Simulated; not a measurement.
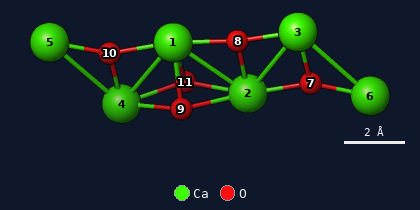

Figure 1. The structure (ball-and-stick view, seen at a tilt; atoms are numbered from 1 in the order of the input). Sticks mark near contacts.

Ca$_{6}$O$_{5}$ (charge −1): single-point calculation

Ca$_{6}$O$_{5}$, charge −1, multiplicity 2, computed with UKS r2SCANh-D4/def2-SVP.

The geometry comes from this level: PBE-D4/def2-SVP.

**Input file**
```yaml
crystal:
  periodic: [false, false, false]
  atoms:
    - {symbol: Ca, position_ang: [-1.416832, 0.084918, 0.737873]}
    - {symbol: Ca, position_ang: [1.427382, 0.205326, -0.724594]}
    - {symbol: Ca, position_ang: [1.279099, 3.289693, -0.015038]}
    - {symbol: Ca, position_ang: [-1.308918, -3.026471, 0.066900]}
    - {symbol: Ca, position_ang: [-4.310417, -2.737949, 1.730717]}
    - {symbol: Ca, position_ang: [4.355826, 2.991671, -1.590148]}
    - {symbol: O, position_ang: [2.679880, 1.981285, -0.995536]}
    - {symbol: O, position_ang: [0.055111, 1.612642, 0.272889]}
    - {symbol: O, position_ang: [0.306221, -1.476989, 0.404893]}
    - {symbol: O, position_ang: [-2.669809, -1.712805, 1.044420]}
    - {symbol: O, position_ang: [-0.397544, -1.211320, -0.932365]}
basis:
  gaussian: {orbitals: def2-SVP, initial_orbitals: start.molden}
total_charge: -1
magnetization: {spin_polarized: true, initial_magnetization: 1}
hamiltonian: {xc: {name: r2SCANh}, dispersion: d4}
scf: {omitted_lower_state_checks: [starts]}
output: {orbitals: {seedname: orbitals}}
```

Launch command:
```bash
dft run in.yaml --threads 4 --pin off --events-out ev --progress --plain --max-ram 6963MiB
```

**What the program printed**
```
Functional definition: r2SCANh
  name "r2SCANh"
  cite "Bursch, Neugebauer, Ehlert & Grimme, J. Chem. Phys. 156, 134105 (2022) doi:10.1063/5.0086040"
  cite "Furness, Kaplan, Ning, Perdew & Sun, J. Phys. Chem. Lett. 11, 8208 (2020) doi:10.1021/acs.jpclett.0c02405"
  cite "Furness, Kaplan, Ning, Perdew & Sun, J. Phys. Chem. Lett. 11, 9248 (2020) doi:10.1021/acs.jpclett.0c03077"
  parent r2scan
  parameter a = 0.1
  parameter k0 = 0.174
  parameter k1 = 0.065
  parameter a1 = 4.9479
  exchange = (1 - a)*r2scan_x(k0 = k0, k1 = k1, a1 = a1) + a*exact_x
  correlation = r2scan_c
these checks for a lower state are left out or cut short: starts
2282 factors; integrals over basis functions are off by at most 4.8e-4 eV
mean field evaluation 1: about -120843.7236 eV, gradient 2.2e0 eV
mean field evaluation 2: about -120843.7532 eV, gradient 6.7e-2 eV
mean field evaluation 4: about -120844.0340 eV, gradient 1.4e-2 eV
mean field evaluation 8: about -120844.0340 eV, gradient 2.1e-5 eV
mean field -120844.03404190 eV, -4440.9363400116 hartree, gradient 1.0e-5 eV, S^2 0.833806; 0 other end points of the search recorded, 0 dependent functions left out
reference -120844.03414379 eV, -4440.9363437561 hartree; 81, 80 occupied and 133, 134 virtual orbitals, 2282 factors
Total energy: -120844.16979434 eV, -4440.9413288218 hartree
Checks for a lower state left out: starts
```

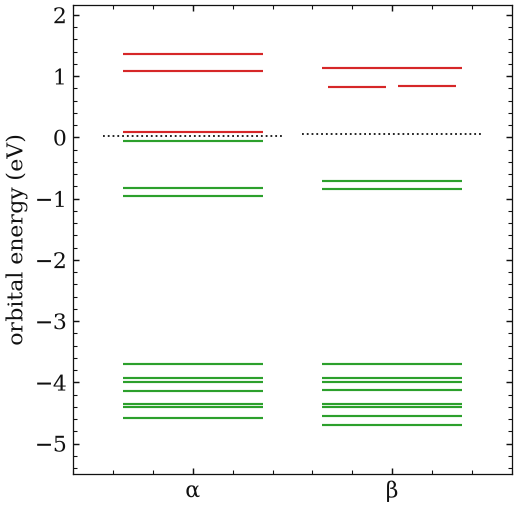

Figure 2. Orbital energies near the frontier for α and β spins; the dotted line parts filled from empty levels, and levels within 0.02 eV of each other stand side by side. α: highest filled −0.05 eV, lowest empty 0.10 eV, 0.15 eV apart; β: highest filled −0.70 eV, lowest empty 0.82 eV, 1.52 eV apart.

**Results in brief**

- outcome: converged
- total energy: −120844.1698 eV
- mean-field energy: −120844.0341 eV
- dispersion energy: −0.1357 eV
- ⟨S²⟩: 0.834
- SCF solution under orbital rotations: stable
- HOMO (either spin): −0.05 eV
- LUMO (either spin): 0.10 eV
- hardware: 4 threads of AMD EPYC, 23 GiB of memory available, shared host
- wall time: 56 s (CPU time 3.6 min)
- peak memory: 1.7 GiB

**Remarks**

⟨S²⟩ is 0.83 against 0.75 for a pure state: the solution is spin-contaminated.
